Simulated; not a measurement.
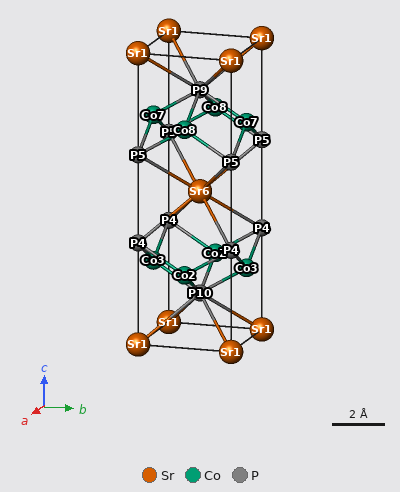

Fig. 1: The structure (ball-and-stick view of the cell of the calculation, seen slightly off an axis; atoms are numbered from 1 in the order of the input).

## Single-point calculation of SrCo$_{2}$P$_{2}$ (part 1 of 2)

System: SrCo$_{2}$P$_{2}$ (10 atoms in the cell).
Method: DFT PBE, scalar-relativistic, plane waves, PAW, spin-polarised.

The structure derives from an entry of the Crystallography Open Database. Figures and captions count atoms from 1; the log counts them from 0 in places.

## Input file
```yaml
crystal:
  lattice:
    - [3.7865352784, 0.0, 0.0]
    - [0.0, 3.7865352784, 0.0]
    - [0.0, 0.0, 11.5981094108]
  atoms:
    - { symbol: Sr, position: [0.0, 0.0, 0.0] }
    - { symbol: Co, position: [0.0, 0.5, 0.25], spin: 1.5 }
    - { symbol: Co, position: [0.5, 0.0, 0.25], spin: -1.5 }
    - { symbol: P, position: [0.0, 0.0, 0.3487395399] }
    - { symbol: P, position: [0.0, 0.0, 0.6512604601] }
    - { symbol: Sr, position: [0.5, 0.5, 0.5] }
    - { symbol: Co, position: [0.5, 1.0, 0.75], spin: -1.5 }
    - { symbol: Co, position: [1.0, 0.5, 0.75], spin: 1.5 }
    - { symbol: P, position: [0.5, 0.5, 0.8487395399] }
    - { symbol: P, position: [0.5, 0.5, 1.1512604601] }
basis:
  ecutwfc: 420
  ecutrho_ratio: 4
kpoints:
  mp_grid: { grid: [8, 8, 4] }
hamiltonian:
  xc: pbe
scf:
  occupations: { method: gaussian, width: 0.05 }
  lower_state_search: "off"
output:
  forces: true
  stress: true
  eigenvalues: true
  populations: true
magnetization:
  spin_polarized: true
```

Run on 2 threads of Arm Neoverse V1, 24 GiB of memory available, shared host.

Command:
```bash
dft run input.yaml --threads 2 --pin off --max-ram 5120MiB --backend cpu --events-out ev --progress --plain --runs-dir out
```

## What the program printed
```
Engine: dft, aarch64-unknown-linux-gnu
Pseudopotentials: kind: paw
Pseudopotential: Sr, paw, valence charge 10, recommended cutoff 420 eV (normal), Sr.paw
Pseudopotential: Co, paw, valence charge 17, recommended cutoff 420 eV (normal), Co.paw
Pseudopotential: P, paw, valence charge 5, recommended cutoff 420 eV (normal), P.paw
Functional definition: PBE
  parameter kappa = 0.804
  parameter beta = 0.06672455060314922
  exchange = pbe_x(kappa = kappa, mu = beta*pi^2/3)
  correlation = pbe_c(beta = beta)
Crystal: 10 atoms, lattice volume = 166.292 Å³
Basis set: ecut = 420 eV, 3231 PW (Γ), exchange–correlation on 54×54×160 points (8 copies of the dense FFT grid, shifted against one another)
Bands: 69, of which v1, the nominal top of the filled ones, is band 54 counted from 1 (53 counted from 0)
Symmetry: 16 space group operations
Space group: P42/mmc (ITA 131), of the structure as read, at distance tolerance 5.5e-5 Å
Magnetic group: BNS 131.446 (UNI 1106), of the structure as read, at distance tolerance 5.5e-5 Å
k-points: 45 of 256
Non-local potential: Sr, projectors of the file, l = 0: 3, l = 1: 2, l = 2: 2
Non-local potential: Co, projectors of the file, l = 0: 3, l = 1: 2, l = 2: 3, l = 3: 1
Non-local potential: P, projectors of the file, l = 0: 2, l = 1: 2, l = 2: 2
PAW form: soft (Blöchl's): semilocal exchange-correlation on the pseudo side does not see the compensation charge
PAW one-centre angular grid: Sr, 110 points (default); XC on 64 Gauss nodes
PAW one-centre angular grid: Co, 590 points (default); XC on 64 Gauss nodes
PAW one-centre angular grid: P, 110 points (default); XC on 64 Gauss nodes
Initial density: superposition of atomic densities (chi_scale 0.1, normalization cell, long waves kept (reshape's long-wave potential 0.02 eV rms))
Starting moments: Σ|m| = 6 μB on 4 of 10 sites
Starting magnetic order: antiferromagnet; a translation exchanges its spin sublattices: spin-degenerate at every k-point
Initial wavefunctions: pseudopotential atomic-orbital guess
Functional: x = pbe(κ = 0.804, μ = 0.2195149727645171), c = pbe(β = 0.06672455060314922)
the translation (0.5, 0.5, 0.5) carries every atom to within crystal.symmetry.tolerance of an atom of its element with the starting moment reversed, but both spin channels are solved: the dense FFT box has an odd point count along it
SCF iter   1: F=—  HF=-30626.760308 eV  |F-HF|=—  |Δ(HF+E_count)|=         —  Δρ=8.86e-2 (↑8.86e-2 ↓8.86e-2)  dr2=3.79e1  dr2_m=1.04e0  M=0.000 μB ∫|m|=4.408 μB  β_m=0.30  ethr=3.10e-3  ⟨swp⟩=8.9  Hψ=31039  notcnv=0  defer=59
preconditioner: auto → Kerker (q_TF=auto, 2.539 Å⁻¹)  [metal: Δε(μ)=0.005 eV  Ē_g=9.111 eV  σ=0.050 eV  W_gap=0.06  n_scr=48 (ndim 8)  ℏωp=24.4 eV  f_vac=0.000  D(μ)=5.59/eV (n_scr^D=48)]
spin=Collinear: Kerker preconditioning applied to the charge; magnetization (m = ρ↑ − ρ↓) channel mixes plain (no charge-response kernel on spin).
SCF iter   2: F=—  HF=-30624.772108 eV  |F-HF|=—  |Δ(HF+E_count)|=    1.99e0  Δρ=6.62e-2 (↑6.62e-2 ↓6.61e-2)  dr2=1.25e1  dr2_m=2.78e0  M=0.000 μB ∫|m|=2.871 μB  β_m=0.30  ethr=3.10e-3  ⟨swp⟩=3.3  Hψ=13300  notcnv=0  defer=762
SCF iter   3: F=—  HF=-30623.759607 eV  |F-HF|=—  |Δ(HF+E_count)|=    1.01e0  Δρ=3.00e-2 (↑2.99e-2 ↓3.00e-2)  dr2=7.32e-1  dr2_m=1.17e0  M=-0.001 μB ∫|m|=3.056 μB  β_m=0.30  ethr=3.10e-3  ⟨swp⟩=2.8  Hψ=10225  notcnv=0  defer=618
SCF iter   4: F=—  HF=-30623.998447 eV  |F-HF|=—  |Δ(HF+E_count)|=   2.39e-1  Δρ=3.49e-2 (↑3.49e-2 ↓3.33e-2)  dr2=2.00e0  dr2_m=1.24e0  M=0.016 μB ∫|m|=2.547 μB  β_m=0.30  ethr=6.77e-4  ⟨swp⟩=3.2  Hψ=11819  notcnv=0  defer=618
SCF iter   5: F=—  HF=-30623.950862 eV  |F-HF|=—  |Δ(HF+E_count)|=   4.76e-2  Δρ=2.63e-2 (↑2.25e-2 ↓2.63e-2)  dr2=3.68e-1  dr2_m=8.26e-1  M=-0.030 μB ∫|m|=2.382 μB  β_m=0.30  ethr=6.77e-4  ⟨swp⟩=2.0  Hψ=7847  notcnv=0  defer=618
SCF iter   6: F=—  HF=-30623.959816 eV  |F-HF|=—  |Δ(HF+E_count)|=   8.95e-3  Δρ=2.50e-2 (↑2.50e-2 ↓1.49e-2)  dr2=1.75e-1  dr2_m=6.04e-1  M=0.078 μB ∫|m|=2.205 μB  β_m=0.30  ethr=3.41e-4  ⟨swp⟩=2.0  Hψ=6706  notcnv=0  defer=618
SCF iter   7: F=—  HF=-30623.986687 eV  |F-HF|=—  |Δ(HF+E_count)|=   2.69e-2  Δρ=1.83e-2 (↑1.77e-2 ↓1.83e-2)  dr2=1.80e-1  dr2_m=4.33e-1  M=0.028 μB ∫|m|=2.057 μB  β_m=0.30  ethr=1.62e-4  ⟨swp⟩=2.1  Hψ=7922  notcnv=0  defer=618
SCF iter   8: F=—  HF=-30624.016545 eV  |F-HF|=—  |Δ(HF+E_count)|=   2.99e-2  Δρ=1.58e-2 (↑1.58e-2 ↓1.58e-2)  dr2=7.95e-2  dr2_m=3.53e-1  M=0.038 μB ∫|m|=1.878 μB  β_m=0.30  ethr=1.62e-4  ⟨swp⟩=2.0  Hψ=6502  notcnv=0  defer=618
SCF iter   9: F=—  HF=-30624.039970 eV  |F-HF|=—  |Δ(HF+E_count)|=   2.34e-2  Δρ=1.39e-2 (↑1.38e-2 ↓1.39e-2)  dr2=8.88e-3  dr2_m=2.90e-1  M=0.045 μB ∫|m|=1.711 μB  β_m=0.30  ethr=7.36e-5  ⟨swp⟩=2.0  Hψ=6756  notcnv=0  defer=618
SCF iter  10: F=—  HF=-30624.057023 eV  |F-HF|=—  |Δ(HF+E_count)|=   1.71e-2  Δρ=1.25e-2 (↑1.25e-2 ↓1.25e-2)  dr2=3.08e-4  dr2_m=2.38e-1  M=0.058 μB ∫|m|=1.561 μB  β_m=0.30  ethr=8.23e-6  ⟨swp⟩=2.0  Hψ=7160  notcnv=0  defer=618
Mixer restart at iter 10: flushing history
spin-set hold released at iteration 10 (site moments contracting): the magnetisation degrees of freedom join the quasi-Newton model from the next iteration; the mixer history was flushed
SCF iter  11: F=—  HF=-30624.071893 eV  |F-HF|=—  |Δ(HF+E_count)|=   1.49e-2  Δρ=1.13e-2 (↑1.13e-2 ↓1.13e-2)  dr2=3.91e-4  dr2_m=1.93e-1  M=0.074 μB ∫|m|=1.428 μB  β_m=0.25  ethr=2.86e-7  ⟨swp⟩=2.8  Hψ=10806  notcnv=0  defer=618
SCF iter  12: F=—  HF=-30624.112128 eV  |F-HF|=—  |Δ(HF+E_count)|=   4.02e-2  Δρ=7.58e-3 (↑7.36e-3 ↓7.58e-3)  dr2=1.34e-2  dr2_m=8.08e-2  M=0.175 μB ∫|m|=0.979 μB  β_m=0.49  ethr=2.86e-7  ⟨swp⟩=3.4  Hψ=13977  notcnv=0  defer=618
SCF iter  13: F=—  HF=-30624.142294 eV  |F-HF|=—  |Δ(HF+E_count)|=   3.02e-2  Δρ=4.58e-3 (↑4.58e-3 ↓3.29e-3)  dr2=9.56e-3  dr2_m=2.17e-2  M=0.391 μB ∫|m|=0.410 μB  β_m=0.74  ethr=2.86e-7  ⟨swp⟩=4.1  Hψ=14995  notcnv=0  defer=618
SCF iter  14: F=—  HF=-30624.154080 eV  |F-HF|=—  |Δ(HF+E_count)|=   1.18e-2  Δρ=7.82e-3 (↑7.82e-3 ↓6.47e-3)  dr2=9.40e-2  dr2_m=5.15e-2  M=0.649 μB ∫|m|=0.660 μB  β_m=0.87  ethr=2.86e-7  ⟨swp⟩=3.1  Hψ=13180  notcnv=0  defer=618  recentre
SCF iter  15: F=—  HF=-30624.155814 eV  |F-HF|=—  |Δ(HF+E_count)|=   1.73e-3  Δρ=7.55e-3 (↑6.73e-3 ↓7.55e-3)  dr2=3.59e-2  dr2_m=6.78e-2  M=0.763 μB ∫|m|=0.776 μB  β_m=0.94  ethr=2.86e-7  ⟨swp⟩=3.2  Hψ=13419  notcnv=0  defer=618
SCF iter  16: F=—  HF=-30624.143574 eV  |F-HF|=—  |Δ(HF+E_count)|=   1.22e-2  Δρ=3.96e-3 (↑3.96e-3 ↓3.67e-3)  dr2=2.00e-3  dr2_m=2.17e-2  M=0.393 μB ∫|m|=0.403 μB  β_m=0.97  ethr=2.86e-7  ⟨swp⟩=2.5  Hψ=11279  notcnv=0  defer=618
SCF iter  17: F=—  HF=-30624.142010 eV  |F-HF|=—  |Δ(HF+E_count)|=   1.56e-3  Δρ=2.30e-3 (↑2.30e-3 ↓1.70e-3)  dr2=2.01e-2  dr2_m=5.58e-4  M=-0.039 μB ∫|m|=0.098 μB  β_m=0.98  ethr=2.86e-7  ⟨swp⟩=2.5  Hψ=11953  notcnv=0  defer=618
SCF iter  18: F=—  HF=-30624.140974 eV  |F-HF|=—  |Δ(HF+E_count)|=   1.04e-3  Δρ=3.78e-4 (↑2.67e-4 ↓3.78e-4)  dr2=1.72e-4  dr2_m=3.46e-5  M=0.002 μB ∫|m|=0.024 μB  β_m=0.88  ethr=2.86e-7  ⟨swp⟩=2.3  Hψ=11075  notcnv=0  defer=612
SCF iter  19: F=—  HF=-30624.140947 eV  |F-HF|=—  |Δ(HF+E_count)|=   2.66e-5  Δρ=2.60e-4 (↑2.41e-4 ↓2.60e-4)  dr2=3.21e-4  dr2_m=9.71e-6  M=-0.004 μB ∫|m|=0.010 μB  β_m=0.94  ethr=1.59e-7  ⟨swp⟩=2.0  Hψ=10386  notcnv=0  defer=612
SCF iter  20: F=—  HF=-30624.140950 eV  |F-HF|=—  |Δ(HF+E_count)|=   2.61e-6  Δρ=2.34e-4 (↑2.34e-4 ↓1.96e-4)  dr2=2.45e-4  dr2_m=2.64e-6  M=0.002 μB ∫|m|=0.004 μB  β_m=0.97  ethr=1.59e-7  ⟨swp⟩=1.1  Hψ=5623  notcnv=0  defer=612
SCF iter  21: F=—  HF=-30624.140942 eV  |F-HF|=—  |Δ(HF+E_count)|=   7.77e-6  Δρ=8.99e-5 (↑8.99e-5 ↓4.37e-5)  dr2=2.01e-5  dr2_m=1.84e-6  M=0.003 μB ∫|m|=0.003 μB  β_m=0.96  ethr=1.59e-7  ⟨swp⟩=1.7  Hψ=6061  notcnv=0  defer=612
SCF iter  22: F=—  HF=-30624.140955 eV  |F-HF|=—  |Δ(HF+E_count)|=   1.36e-5  Δρ=1.62e-4 (↑1.62e-4 ↓6.35e-5)  dr2=1.67e-5  dr2_m=1.81e-5  M=-0.011 μB ∫|m|=0.011 μB  β_m=0.96  ethr=1.86e-8  ⟨swp⟩=2.0  Hψ=7473  notcnv=0  defer=612
SCF iter  23: F=—  HF=-30624.140952 eV  |F-HF|=—  |Δ(HF+E_count)|=   3.64e-6  Δρ=3.95e-5 (↑3.95e-5 ↓1.80e-5)  dr2=3.95e-6  dr2_m=2.67e-7  M=-0.001 μB ∫|m|=0.001 μB  β_m=0.93  ethr=1.54e-8  ⟨swp⟩=1.5  Hψ=6105  notcnv=0  defer=606
SCF iter  24: F=—  HF=-30624.140952 eV  |F-HF|=—  |Δ(HF+E_count)|=   2.34e-7  Δρ=1.78e-5 (↑1.78e-5 ↓8.34e-6)  dr2=7.35e-7  dr2_m=8.69e-8  M=-0.001 μB ∫|m|=0.001 μB  β_m=0.96  ethr=3.66e-9  ⟨swp⟩=1.2  Hψ=5649  notcnv=0  defer=606
iter 25 did not close the SCF: its close was put off for a magnetic moment that had not settled (scf_convergence_deferred on its scf_iter line)
SCF iter  25: F=-30624.140952 eV  HF=-30624.140952 eV  |F-HF|=9.84e-9  |Δ(HF+E_count)|=   5.12e-8  Δρ=2.59e-6 (↑1.07e-6 ↓2.59e-6)  dr2=1.14e-8  dr2_m=3.02e-9  M=0.000 μB ∫|m|=0.000 μB  β_m=0.98  ethr=9.26e-11  ⟨swp⟩=12.6  Hψ=31458  notcnv=0
iter 26 did not close the SCF: its close was put off for a magnetic moment that had not settled (scf_convergence_deferred on its scf_iter line)
SCF iter  26: F=-30624.140952 eV  HF=-30624.140952 eV  |F-HF|=1.71e-8  |Δ(HF+E_count)|=  4.95e-10  Δρ=2.34e-6 (↑2.34e-6 ↓1.52e-6)  dr2=1.88e-8  dr2_m=6.45e-10  M=0.000 μB ∫|m|=0.000 μB  β_m=0.99  ethr=1.06e-11  ⟨swp⟩=2.0  Hψ=15792  notcnv=0
SCF iter  27: F=-30624.140952 eV  HF=-30624.140952 eV  |F-HF|=5.26e-9  |Δ(HF+E_count)|=  6.55e-10  Δρ=1.06e-6 (↑1.06e-6 ↓9.82e-7)  dr2=5.58e-9  dr2_m=1.18e-11  M=0.000 μB ∫|m|=0.000 μB  ethr=1.06e-11  ⟨swp⟩=1.5  Hψ=12784  notcnv=0
WARN: the starting moments were not kept: the SCF closed with an absolute magnetisation of 6.9e-6 μB, where they sum to 6 μB in size (4 sites). That is at most 0.1 of that sum. Measured as dr2_m measures the in/out step, that magnetisation stands 2.9e-11 eV from none, at or under the dr2_threshold of 1.0e-7 eV: it is no larger than a step whose dr2_m would equal this threshold. The system may hold no moment; this SCF shows only that its start led to no more than that. To try another start: raise the starting moments (crystal.atoms[].spin, magnetization.per_species, magnetization.initial_magnetization, or on a non-collinear deck that types none of these the spinor_matrix: blocks that start its atoms; where the total moment is fixed, keep their sum and leave initial_magnetization as it is; typed ones take the place of any that the run laid by itself, positive ones on a crystal's lanthanoids without a Hubbard term where scf.initial_density.shell_occupations: [] is typed) or, if the notice of its spin-set hold's release reads "site moments contracting" or "site moments show no strong build", lengthen the hold (scf.mixing.spin_hold: { on: { confirm: 4 } }). Each may lead to a state that holds a moment. A second SCF, from the converged charge density, with the starting moments and any scf.initial_density.shell_occupations laid on it anew, would have followed, and was not run: the deck does not ask for one (magnetization.retry_lost_moments is false, the default). To let it run, set magnetization.retry_lost_moments: true and run the deck again, where that key's refused combinations let it; where memory then withholds it, that run's warning says so.
The SCF converged. Along the directions that its mixing steps explored, a Ritz value of the dielectric operator 1 − χ₀K read negative at each of the last 4 readings (its real part and the size of its imaginary part sum to between -1.1 and -1.1).
SCF 1 converged in 27 iterations: F = -30624.140952 eV  dr2 = 5.58e-9
  greatest PAW one-centre occupation: 1.000 electrons in one spin orbital (limit 2), on the Co atom at site 6 (counted from 0), in its partial waves of l = 1
```

Time and hardware: the PBE single point behind this (10 atoms in its input) took 2 min on 2 threads of Arm Neoverse V1. The machine was shared with other jobs. The program was a development build.
